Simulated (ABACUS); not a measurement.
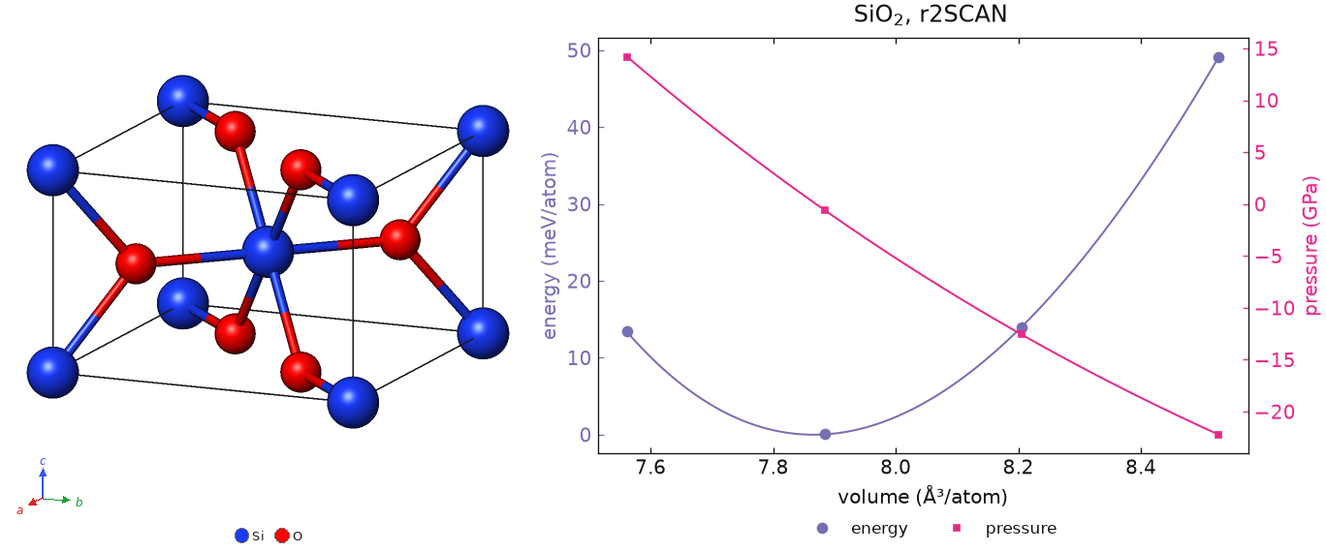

The picture above shows the energy and pressure against volume for SiO₂, space group P4_2/mnm (No. 136). The conventional cell is drawn beside the plot.

Cell as given: a = 4.233 Å, b = 4.233 Å, c = 2.693 Å, α = 90.00°, β = 90.00°, γ = 90.00°; 6 atoms.

How it was computed, with ABACUS 3.10.1: DFT in plane waves or numerical atomic orbitals with pseudopotentials, no spin polarisation; energies at scaled volumes of the given cell, shape and fractions fixed, counted from the fit's minimum, third-order Birch-Murnaghan fit. Level: r2SCAN.

k mesh 4×4×6; occupations Fermi–Dirac; smearing width 0.05 eV; potentials SG15 ONCV 1.2 PBE; wave cutoff 1320 eV; density cutoff 5279 eV; program settings basis pw.

### What equilibrium volume and bulk modulus follow from the curve?

A third-order Birch–Murnaghan fit gives V0 = 7.87 Å³/atom, B0 = 335 GPa and B′ = 5.2.

### What does the pressure do across the range?

It falls from 14.19 GPa at volume 7.5618 Å³/atom to −22.22 GPa at 8.5271 Å³/atom, and changes sign near 7.87 Å³/atom.

Caveats: shape and atomic fractions are frozen while scaling, which makes layered, chain and framework solids too stiff.

The computed values:

```tsv
volume (Å³/atom)	energy (meV/atom)	pressure (GPa)
7.5618	13.39	14.19
7.8836	0.04	-0.57
8.2053	14.00	-12.57
8.5271	49.10	-22.22
```

Run times: 5 timed runs behind this (r2SCAN equation of state; inputs of 6 atoms) took 49 s to 3.8 min of wall time each (median 60 s), on 4 MPI ranks of AMD EPYC 7R43 (Zen 3). Launch command: `OMP_NUM_THREADS=1 mpirun -np 4 abacus > log`. The hosts were shared with other jobs, which can slow a run.
